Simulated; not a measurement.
# Cs on the Ca site in CaF₂: how the atoms around it move

Cs on the Ca site in CaF₂, a crystal with space group Fm3̄m: charge state +1, in a supercell of 81 atoms. The atoms were relaxed with PBEsol.

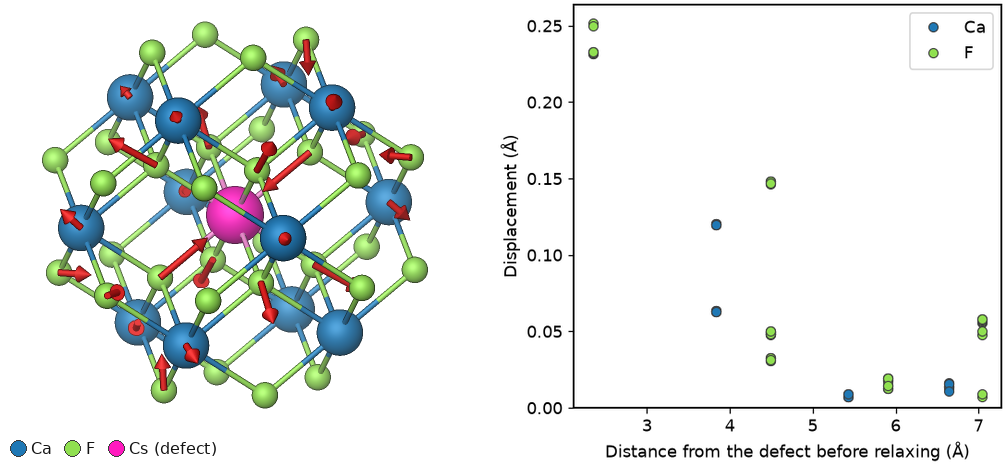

Left: the surroundings of the defect before relaxing, with arrows 6 times as long as the displacements. Right: how far each other atom moves.

The nearest neighbours of the Cs atom are eight F. Some of them move toward it and others away: F from 2.35 Å to 2.10–2.58 Å. The largest displacement of another atom is 0.25 Å; beyond 5.7 Å, half the shortest distance between a defect and its periodic image, no atom moves by more than 0.06 Å.

Run time: 4.8 min on 4 threads of Arm Neoverse V2, shared host (relaxation of atoms, PBEsol, CsCa26F54, 81 atoms, charge +1, k-mesh 1×1×1, cutoff 420 eV).
